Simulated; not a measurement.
# N interstitial in GaP: how the atoms around it move

An N interstitial in GaP, a crystal with space group F4̄3m: neutral, in a supercell of 55 atoms whose total spin moment was set to 1 μB. The atoms were relaxed with r²SCAN.

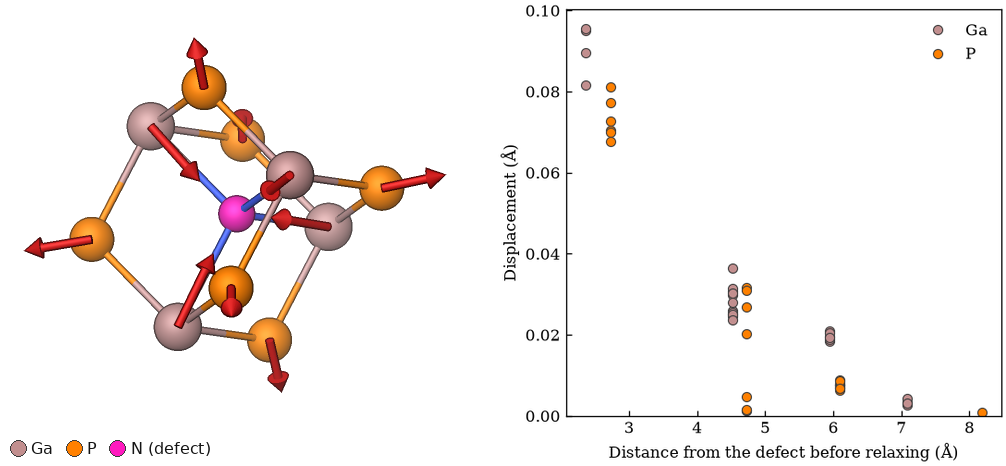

Left: the surroundings of the defect before relaxing, with arrows 16 times as long as the displacements. Right: how far each other atom moves.

The nearest neighbours of the N atom are four Ga. Their distance from it shrinks from 2.36 to 2.27 Å on average. The largest displacement of another atom is 0.10 Å; beyond 5.8 Å, half the shortest distance between a defect and its periodic image, no atom moves by more than 0.03 Å.

The run (relaxation of atoms, r2SCAN, spin-polarised, Ga27P27N, 55 atoms, k-mesh 2×2×2, cutoff 500 eV) took 42 min on 4 threads of Arm Neoverse V1, shared host.
